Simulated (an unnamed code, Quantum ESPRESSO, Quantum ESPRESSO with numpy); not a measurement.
# Quantum ESPRESSO and the unnamed code on the carriers of ScF3, part 3 of 4

How far can the band-edge numbers of ScF3 be trusted? Compute them twice, with different programs.

Quantum ESPRESSO 7.5 and the unnamed code; DFT LDA, scalar-relativistic, plane waves, PseudoDojo norm-conserving pseudopotentials.

So far. Step 2 (Ground state, Quantum ESPRESSO): At this level the gap is 6.40 eV on the k-mesh of the self-consistent run, which can miss the band edges. Step 4 (Effective masses, Quantum ESPRESSO): The refined gap is 6.397 eV, within a few meV of the value on the ground-state mesh. The valence top is threefold here, which spin–orbit coupling would split.

### Step 5. Transport from the interpolated bands, Quantum ESPRESSO

Boltzmann transport with one relaxation time: doping only moves the chemical potential, and τ drops out of the Seebeck and Hall coefficients.

This step: DFT LDA, scalar-relativistic, plane waves, PseudoDojo norm-conserving pseudopotentials (Quantum ESPRESSO with numpy post-processing).

This step gave:

```
hole density-of-states mass at 300 K     : 16.8 m_e, all valleys
electron density-of-states mass at 300 K : 6.4 m_e, all valleys; rough where light
gap used                                 : 6.397 eV
```

Mean of the diagonal. Table of Seebeck coefficient by n-type doping:

| n-type doping (cm^-3) | 300 K (μV/K) | 600 K (μV/K) | 900 K (μV/K) |
| --- | --- | --- | --- |
| 1.0e17 | -932 | -1003 | -1040 |
| 1.0e18 | -734 | -804 | -841 |
| 3.0e18 | -640 | -710 | -747 |
| 1.0e19 | -536 | -606 | -643 |
| 3.0e19 | -442 | -511 | -548 |
| 1.0e20 | -339 | -408 | -445 |
| 3.0e20 | -247 | -314 | -350 |
| 1.0e21 | -151 | -212 | -247 |

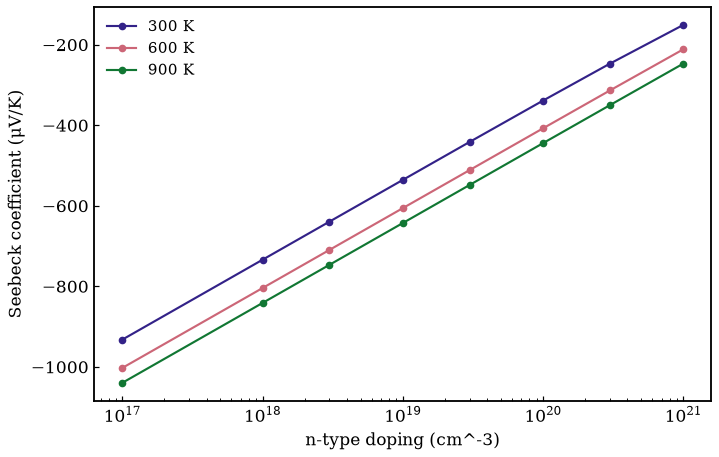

Seebeck coefficient, plotted against n-type doping.

Mean of the diagonal. The Seebeck coefficient by p-type doping:

| p-type doping (cm^-3) | 300 K (μV/K) | 600 K (μV/K) | 900 K (μV/K) |
| --- | --- | --- | --- |
| 1.0e17 | 1018 | 1076 | 1111 |
| 1.0e18 | 820 | 878 | 912 |
| 3.0e18 | 725 | 783 | 818 |
| 1.0e19 | 621 | 680 | 714 |
| 3.0e19 | 526 | 585 | 619 |
| 1.0e20 | 423 | 481 | 515 |
| 3.0e20 | 328 | 386 | 421 |
| 1.0e21 | 225 | 283 | 317 |

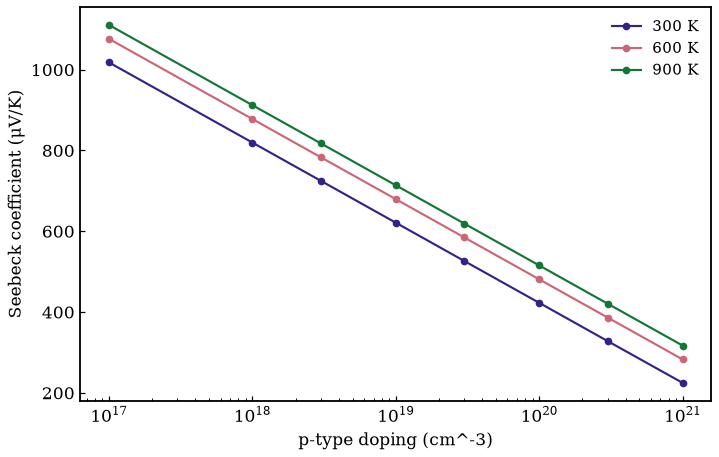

Seebeck coefficient, plotted against p-type doping.

Settings: bands on 14×14×14 points, 832 star functions (5 a point), sums on 88×88×88; no shift of the gap.

### Step 6. Deformation potentials, Quantum ESPRESSO

Levels of different cells share no zero. Differences between bands need none; single edges are taken against the potential at the nuclei and a deep semicore band.

This step gave:

```
bulk modulus                            : 107.2 GPa
conduction volume potential             : 1.804 eV, from the deepest semicore band
valence volume potential                : 6.817 eV, from the deepest semicore band
C11                                     : 282.4 GPa
C12                                     : 19.4 GPa
C44                                     : 18 GPa
effective acoustic potentials           : 1.8 eV, electrons, as the scattering model takes them: the volume part, with a shear part where a uniaxial potential or b and d were obtained; below cubic symmetry the r.m.s. over the strain directions that were run, each counted once
volume deformation potential of the gap : -5.013 eV, dE_gap/dlnV
pressure coefficient of the gap         : 46.8 meV/GPa
```

Central differences at +-0.01; hydro per unit volume strain; trig: xy = yz = xz; mean over a degenerate set; potential at the nuclei: smooth potential under a Gaussian of 0.2 Å, mean over atoms; neither reference gives absolute potentials. Deformation, by row:

| strain | band | point | kx (Å⁻¹) | ky (Å⁻¹) | kz (Å⁻¹) | dE/d(strain), from the electrostatic potential at the nuclei (eV) | the same from the deepest semicore band (eV) | lowest branch less the mean (eV) | highest branch less the mean (eV) |
| --- | --- | --- | --- | --- | --- | --- | --- | --- | --- |
| hydro | conduction | Γ | 0 | 0 | 0 | -3.109 | 1.804 | 0 | 0 |
| hydro | valence | R | -0.791 | -0.791 | -0.791 | 1.904 | 6.817 | 0 | 0 |
| zz | conduction | Γ | 0 | 0 | 0 | -3.107 | 1.809 | -0.338 | 0.169 |
| zz | valence | R | -0.791 | -0.791 | -0.791 | 1.904 | 6.82 | -3.327 | 1.664 |
| trig | conduction | Γ | 0 | 0 | 0 | -0.004 | -0.009 | -0.21 | 0.406 |
| trig | valence | R | -0.791 | -0.791 | -0.791 | 0.006 | 0.002 | -0.146 | 0.073 |

One per cent more volume, by uniform scaling, moves the gap of 6.40 eV by -50 meV.

### Step 7. Zone-centre phonons and dielectric response, Quantum ESPRESSO

Polar scattering is set by the two dielectric constants and the longitudinal optical modes, which linear response at the zone centre gives.

This step: DFT LDA, scalar-relativistic, plane waves, PseudoDojo norm-conserving pseudopotentials (Quantum ESPRESSO 7.5).

ph.in reads:

```
phonons
&INPUTPH
  prefix = 'x'
  outdir = './tmp'
  fildyn = 'g.dyn'
  tr2_ph = 1.0d-16
  epsil  = .true.
/
0.000000000 0.000000000 0.000000000
```

scf.in reads:

```
&CONTROL
  calculation = 'scf'
  prefix      = 'x'
  outdir      = './tmp'
  pseudo_dir  = './pseudo'
  tprnfor     = .true.
  tstress     = .true.
/
&SYSTEM
  ibrav       = 0
  nat         = 4
  ntyp        = 2
  ecutwfc     = 84.0
  occupations = 'fixed'
  nbnd        = 18
/
&ELECTRONS
  conv_thr         = 1.0d-12
  mixing_beta      = 0.7
  electron_maxstep = 100
/
ATOMIC_SPECIES
 Sc     44.9559  Sc.upf
 F      18.9984  F.upf
CELL_PARAMETERS angstrom
     3.970288020    0.000000000    0.000000000
     0.000000000    3.970288020    0.000000000
     0.000000000    0.000000000    3.970288020
ATOMIC_POSITIONS crystal
 Sc     0.000000000   0.000000000   0.000000000
 F      0.500000000   0.000000000   0.000000000
 F      0.000000000   0.500000000   0.000000000
 F      0.000000000   0.000000000   0.500000000
K_POINTS automatic
 6 6 6 0 0 0
```

Run with:

```sh
$ OMP_NUM_THREADS=1 mpirun -n 4 ph.x -nk 4 -in ph.in > ph.out
```

What it wrote:

```text
[banner, memory and clock lines left out]
Program PHONON v.7.5

     ./tmp/x.save/

     IMPORTANT: XC functional enforced from input :
     Exchange-correlation= PW
                           (   1   4   0   0   0   0   0)
     Any further DFT definition will be discarded
     Please, verify this is what you really want

     G-vector sticks info

     Reading collected, re-writing distributed wavefunctions in ./tmp/

     Number and degeneracy of irreps per q-point
       N         xq(1)         xq(2)         xq(3)   N irreps
       1   0.000000000   0.000000000   0.000000000       4
        3   3   3   3

     Calculation of q =    0.0000000   0.0000000   0.0000000

     phonons

     bravais-lattice index     =            0
     lattice parameter (alat)  =       7.5028  a.u.
     unit-cell volume          =     422.3404 (a.u.)^3
     number of atoms/cell      =            4
     number of atomic types    =            2
     kinetic-energy cut-off    =      84.0000  Ry
     charge density cut-off    =     336.0000  Ry
     convergence threshold     =      1.0E-16
     beta                      =       0.7000
     number of iterations used =            4
     Exchange-correlation= PW
                           (   1   4   0   0   0   0   0)

     celldm(1)=    7.50276  celldm(2)=    0.00000  celldm(3)=    0.00000
     celldm(4)=    0.00000  celldm(5)=    0.00000  celldm(6)=    0.00000

     crystal axes: (cart. coord. in units of alat)
               a(1) = (  1.0000  0.0000  0.0000 )
               a(2) = (  0.0000  1.0000  0.0000 )
               a(3) = (  0.0000  0.0000  1.0000 )

     reciprocal axes: (cart. coord. in units 2 pi/alat)
               b(1) = (  1.0000  0.0000  0.0000 )
               b(2) = (  0.0000  1.0000  0.0000 )
               b(3) = (  0.0000  0.0000  1.0000 )

     Atoms inside the unit cell:

     Cartesian axes

     site n.  atom      mass           positions (alat units)
        1  Sc     44.9559   tau(    1) = (    0.00000    0.00000    0.00000  )
        2  F      18.9984   tau(    2) = (    0.50000    0.00000    0.00000  )
        3  F      18.9984   tau(    3) = (    0.00000    0.50000    0.00000  )
        4  F      18.9984   tau(    4) = (    0.00000    0.00000    0.50000  )

     Computing dynamical matrix for
                    q = (   0.0000000   0.0000000   0.0000000 )

     49 Sym.Ops. (with q -> -q+G )

     G cutoff =  479.0946  (  43819 G-vectors)     FFT grid: ( 45, 45, 45)
     number of k points=    20
                       cart. coord. in units 2pi/alat
        k(    1) = (   0.0000000   0.0000000   0.0000000), wk =   0.0092593
        k(    2) = (   0.0000000   0.0000000   0.1666667), wk =   0.0555556
        k(    3) = (   0.0000000   0.0000000   0.3333333), wk =   0.0555556
        k(    4) = (   0.0000000   0.0000000  -0.5000000), wk =   0.0277778
        k(    5) = (   0.0000000   0.1666667   0.1666667), wk =   0.1111111
        k(    6) = (   0.0000000   0.1666667   0.3333333), wk =   0.2222222
        k(    7) = (   0.0000000   0.1666667  -0.5000000), wk =   0.1111111
        k(    8) = (   0.0000000   0.3333333   0.3333333), wk =   0.1111111
        k(    9) = (   0.0000000   0.3333333  -0.5000000), wk =   0.1111111
        k(   10) = (   0.0000000  -0.5000000  -0.5000000), wk =   0.0277778
        k(   11) = (   0.1666667   0.1666667   0.1666667), wk =   0.0740741
        k(   12) = (   0.1666667   0.1666667   0.3333333), wk =   0.2222222
        k(   13) = (   0.1666667   0.1666667  -0.5000000), wk =   0.1111111
        k(   14) = (   0.1666667   0.3333333   0.3333333), wk =   0.2222222
        k(   15) = (   0.1666667   0.3333333  -0.5000000), wk =   0.2222222
        k(   16) = (   0.1666667  -0.5000000  -0.5000000), wk =   0.0555556
        k(   17) = (   0.3333333   0.3333333   0.3333333), wk =   0.0740741
        k(   18) = (   0.3333333   0.3333333  -0.5000000), wk =   0.1111111
        k(   19) = (   0.3333333  -0.5000000  -0.5000000), wk =   0.0555556
        k(   20) = (  -0.5000000  -0.5000000  -0.5000000), wk =   0.0092593

     PseudoPot. # 1 for Sc read from file:
     ./pseudo/Sc.upf
     Pseudo is Norm-conserving + core correction, Zval = 11.0
     Using radial grid of 1622 points,  6 beta functions with:
                l(1) =   0
                l(2) =   0
                l(3) =   1
                l(4) =   1
                l(5) =   2
                l(6) =   2

     PseudoPot. # 2 for F  read from file:
     ./pseudo/F.upf
     Pseudo is Norm-conserving + core correction, Zval =  7.0
     Using radial grid of  824 points,  5 beta functions with:
                l(1) =   0
                l(2) =   0
                l(3) =   1
                l(4) =   1
                l(5) =   2

     Mode symmetry, O_h (m-3m)  point group:

     Electric field:
     Dielectric constant
     Born effective charges as d Force / d E

     Atomic displacements:
     There are    4 irreducible representations

     Representation     1      3 modes -  To be done

     Representation     2      3 modes -  To be done

     Representation     3      3 modes -  To be done

     Representation     4      3 modes -  To be done

     Alpha used in Ewald sum =   2.8000

     Electric Fields Calculation

      thresh= 1.000E-02 alpha_mix =  0.700 |ddv_scf|^2 =  1.797E-08

      thresh= 1.341E-05 alpha_mix =  0.700 |ddv_scf|^2 =  2.993E-09

      thresh= 5.471E-06 alpha_mix =  0.700 |ddv_scf|^2 =  5.027E-11

      thresh= 7.090E-07 alpha_mix =  0.700 |ddv_scf|^2 =  1.630E-12

      thresh= 1.277E-07 alpha_mix =  0.700 |ddv_scf|^2 =  1.883E-14

      thresh= 1.372E-08 alpha_mix =  0.700 |ddv_scf|^2 =  6.279E-17

     End of electric fields calculation

          Dielectric constant in cartesian axis

          (       2.266880611       0.000000000       0.000000000 )
          (       0.000000000       2.266880611       0.000000000 )
          (       0.000000000       0.000000000       2.266880611 )

          Effective charges (d Force / dE) in cartesian axis without acoustic sum rule applied (asr)

           atom    1  Sc    Mean Z*:        3.97476
      Ex  (        3.97476        0.00000        0.00000 )
      Ey  (        0.00000        3.97476        0.00000 )
      Ez  (        0.00000        0.00000        3.97476 )
           atom    2  F     Mean Z*:       -1.32468
      Ex  (       -2.69386        0.00000        0.00000 )
      Ey  (        0.00000       -0.64008        0.00000 )
      Ez  (        0.00000        0.00000       -0.64008 )
           atom    3  F     Mean Z*:       -1.32468
      Ex  (       -0.64008        0.00000        0.00000 )
      Ey  (        0.00000       -2.69386        0.00000 )
      Ez  (        0.00000        0.00000       -0.64008 )
           atom    4  F     Mean Z*:       -1.32468
      Ex  (       -0.64008        0.00000        0.00000 )
      Ey  (        0.00000       -0.64008        0.00000 )
      Ez  (        0.00000        0.00000       -2.69386 )

          Effective charges Sum: Mean:        0.00073
              0.00073        0.00000        0.00000
              0.00000        0.00073        0.00000
              0.00000        0.00000        0.00073

          Effective charges (d Force / dE) in cartesian axis with asr applied:
           atom    1  Sc    Mean Z*:        3.97457
      E*x (        3.97457        0.00000        0.00000 )
      E*y (        0.00000        3.97457        0.00000 )
      E*z (        0.00000        0.00000        3.97457 )
           atom    2  F     Mean Z*:       -1.32486
      E*x (       -2.69405        0.00000        0.00000 )
      E*y (        0.00000       -0.64026        0.00000 )
      E*z (        0.00000        0.00000       -0.64026 )
           atom    3  F     Mean Z*:       -1.32486
      E*x (       -0.64026        0.00000        0.00000 )
      E*y (        0.00000       -2.69405        0.00000 )
      E*z (        0.00000        0.00000       -0.64026 )
           atom    4  F     Mean Z*:       -1.32486
      E*x (       -0.64026        0.00000        0.00000 )
      E*y (        0.00000       -0.64026        0.00000 )
      E*z (        0.00000        0.00000       -2.69405 )

     Representation #   1 modes #   1   2   3

     Self-consistent Calculation

      thresh= 1.000E-02 alpha_mix =  0.700 |ddv_scf|^2 =  8.575E-07

      thresh= 9.260E-05 alpha_mix =  0.700 |ddv_scf|^2 =  5.054E-08

      thresh= 2.248E-05 alpha_mix =  0.700 |ddv_scf|^2 =  1.483E-09

      thresh= 3.851E-06 alpha_mix =  0.700 |ddv_scf|^2 =  1.482E-11

      thresh= 3.849E-07 alpha_mix =  0.700 |ddv_scf|^2 =  7.609E-14

      thresh= 2.758E-08 alpha_mix =  0.700 |ddv_scf|^2 =  1.503E-15

      thresh= 3.877E-09 alpha_mix =  0.700 |ddv_scf|^2 =  7.165E-18

     End of self-consistent calculation

     Convergence has been achieved

     Representation #   2 modes #   4   5   6

     Self-consistent Calculation

      thresh= 1.000E-02 alpha_mix =  0.700 |ddv_scf|^2 =  5.817E-07

      thresh= 7.627E-05 alpha_mix =  0.700 |ddv_scf|^2 =  5.831E-08

      thresh= 2.415E-05 alpha_mix =  0.700 |ddv_scf|^2 =  1.062E-09

[...]
End of self-consistent calculation

     Convergence has been achieved

     Representation #   3 modes #   7   8   9

     Self-consistent Calculation

[...]
thresh= 1.325E-08 alpha_mix =  0.700 |ddv_scf|^2 =  1.809E-16

      thresh= 1.345E-09 alpha_mix =  0.700 |ddv_scf|^2 =  1.576E-18

     End of self-consistent calculation

     Convergence has been achieved

     Representation #   4 modes #  10  11  12

     Self-consistent Calculation

      thresh= 1.000E-02 alpha_mix =  0.700 |ddv_scf|^2 =  3.413E-07

      thresh= 5.842E-05 alpha_mix =  0.700 |ddv_scf|^2 =  3.792E-10

      thresh= 1.947E-06 alpha_mix =  0.700 |ddv_scf|^2 =  1.310E-11

      thresh= 3.619E-07 alpha_mix =  0.700 |ddv_scf|^2 =  2.380E-13

      thresh= 4.878E-08 alpha_mix =  0.700 |ddv_scf|^2 =  1.694E-16

      thresh= 1.302E-09 alpha_mix =  0.700 |ddv_scf|^2 =  3.974E-18

     End of self-consistent calculation

     Convergence has been achieved

     Number of q in the star =    1
     List of q in the star:
          1   0.000000000   0.000000000   0.000000000

          Dielectric constant in cartesian axis

          (       2.266880611       0.000000000       0.000000000 )
          (       0.000000000       2.266880611       0.000000000 )
          (       0.000000000       0.000000000       2.266880611 )

          Effective charges (d Force / dE) in cartesian axis without acoustic sum rule applied (asr)

           atom    1  Sc    Mean Z*:        3.97476
      Ex  (        3.97476        0.00000        0.00000 )
      Ey  (        0.00000        3.97476        0.00000 )
      Ez  (        0.00000        0.00000        3.97476 )
           atom    2  F     Mean Z*:       -1.32468
      Ex  (       -2.69386        0.00000        0.00000 )
      Ey  (        0.00000       -0.64008        0.00000 )
      Ez  (        0.00000        0.00000       -0.64008 )
           atom    3  F     Mean Z*:       -1.32468
      Ex  (       -0.64008        0.00000        0.00000 )
      Ey  (        0.00000       -2.69386        0.00000 )
      Ez  (        0.00000        0.00000       -0.64008 )
           atom    4  F     Mean Z*:       -1.32468
      Ex  (       -0.64008        0.00000        0.00000 )
      Ey  (        0.00000       -0.64008        0.00000 )
      Ez  (        0.00000        0.00000       -2.69386 )

          Effective charges Sum: Mean:        0.00073
              0.00073        0.00000        0.00000
              0.00000        0.00073        0.00000
              0.00000        0.00000        0.00073

          Effective charges (d Force / dE) in cartesian axis with asr applied:
           atom    1  Sc    Mean Z*:        3.97457
      E*x (        3.97457        0.00000        0.00000 )
      E*y (        0.00000        3.97457        0.00000 )
      E*z (        0.00000        0.00000        3.97457 )
           atom    2  F     Mean Z*:       -1.32486
      E*x (       -2.69405        0.00000        0.00000 )
      E*y (        0.00000       -0.64026        0.00000 )
      E*z (        0.00000        0.00000       -0.64026 )
           atom    3  F     Mean Z*:       -1.32486
      E*x (       -0.64026        0.00000        0.00000 )
      E*y (        0.00000       -2.69405        0.00000 )
      E*z (        0.00000        0.00000       -0.64026 )
           atom    4  F     Mean Z*:       -1.32486
      E*x (       -0.64026        0.00000        0.00000 )
      E*y (        0.00000       -0.64026        0.00000 )
      E*z (        0.00000        0.00000       -2.69405 )

     Diagonalizing the dynamical matrix

     q = (    0.000000000   0.000000000   0.000000000 )

 **************************************************************************
     freq (    1) =      -0.235512 [THz] =      -7.855829 [cm-1]
     freq (    2) =      -0.235512 [THz] =      -7.855829 [cm-1]
     freq (    3) =      -0.235512 [THz] =      -7.855829 [cm-1]
     freq (    4) =       3.717743 [THz] =     124.010574 [cm-1]
     freq (    5) =       3.717743 [THz] =     124.010574 [cm-1]
     freq (    6) =       3.717743 [THz] =     124.010574 [cm-1]
     freq (    7) =       5.631108 [THz] =     187.833535 [cm-1]
     freq (    8) =       5.631108 [THz] =     187.833535 [cm-1]
     freq (    9) =       5.631108 [THz] =     187.833535 [cm-1]
     freq (   10) =      14.705726 [THz] =     490.530210 [cm-1]
     freq (   11) =      14.705726 [THz] =     490.530210 [cm-1]
     freq (   12) =      14.705726 [THz] =     490.530210 [cm-1]
 **************************************************************************

     Mode symmetry, O_h (m-3m)  point group:

     freq (   1-   3) =         -7.9  [cm-1]   --> T_1u G_15  G_4- I
     freq (   4-   6) =        124.0  [cm-1]   --> T_2u G_25  G_5-
     freq (   7-   9) =        187.8  [cm-1]   --> T_1u G_15  G_4- I
     freq (  10-  12) =        490.5  [cm-1]   --> T_1u G_15  G_4- I
```

ε∞:

```
2.27 0.00 0.00
0.00 2.27 0.00
0.00 0.00 2.27
```

Born charge (rows field, columns displacement), before the sum rule (e), principal values of the symmetric part by kind of site:

| atom | atoms with these values | low | middle | high | mean |
| --- | --- | --- | --- | --- | --- |
| Sc1 | 1 | 3.97 | 3.97 | 3.97 | 3.97 |
| F2 | 3 | -2.69 | -0.64 | -0.64 | -1.32 |

In full for F2:

```
-2.69  0.00  0.00
 0.00 -0.64  0.00
 0.00  0.00 -0.64
```

Normalised displacements of the dynamical-matrix file; no sum rule. Modes at Γ, with each element's share of the kinetic energy (negative means imaginary):

| mode | frequency (cm⁻¹) | symmetry | Sc % | F % |
| --- | --- | --- | --- | --- |
| 1 | -7.9 | T_1u G_15 G_4- I | 44 | 56 |
| 2 | -7.9 | T_1u G_15 G_4- I | 44 | 56 |
| 3 | -7.9 | T_1u G_15 G_4- I | 44 | 56 |
| 4 | 124.0 | T_2u G_25 G_5- | 0 | 100 |
| 5 | 124.0 | T_2u G_25 G_5- | 0 | 100 |
| 6 | 124.0 | T_2u G_25 G_5- | 0 | 100 |
| 7 | 187.8 | T_1u G_15 G_4- I | 36 | 64 |
| 8 | 187.8 | T_1u G_15 G_4- I | 36 | 64 |
| 9 | 187.8 | T_1u G_15 G_4- I | 36 | 64 |
| 10 | 490.5 | T_1u G_15 G_4- I | 20 | 80 |
| 11 | 490.5 | T_1u G_15 G_4- I | 20 | 80 |
| 12 | 490.5 | T_1u G_15 G_4- I | 20 | 80 |

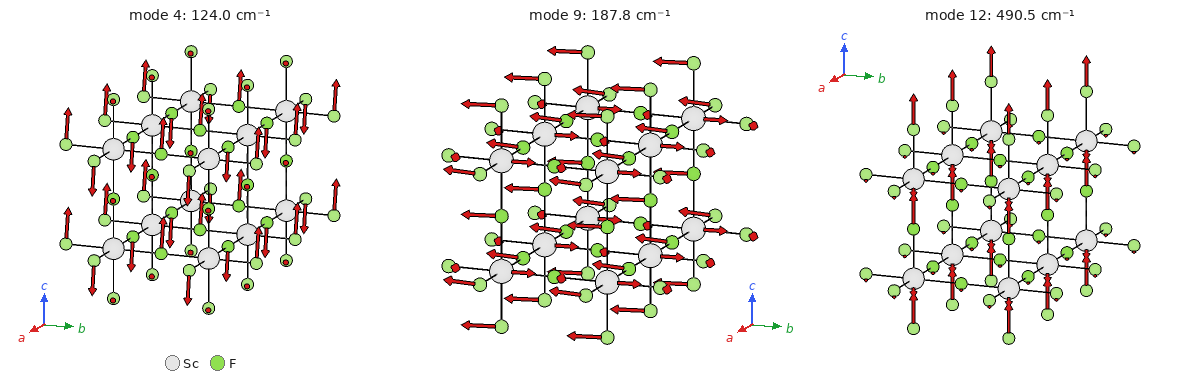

Displacement patterns of modes 4, 9 and 12 at Γ; arrows are exaggerated. 2×1×1 cells are drawn. Some periodic images of atoms are drawn too.

[end of part 3 of 4]

[Launcher and loader lines and one remark on files are left out of these logs.]

[Logs are printed without paths, hosts, clocks, repeated set-up lines and the standing remarks that a program may print on its own settings, such as how far it seeks lower states.]

[Hosts, paths, dates, database ids (printed as entryN), source tags and the programs' standing remarks are cut or masked in the printed files.]
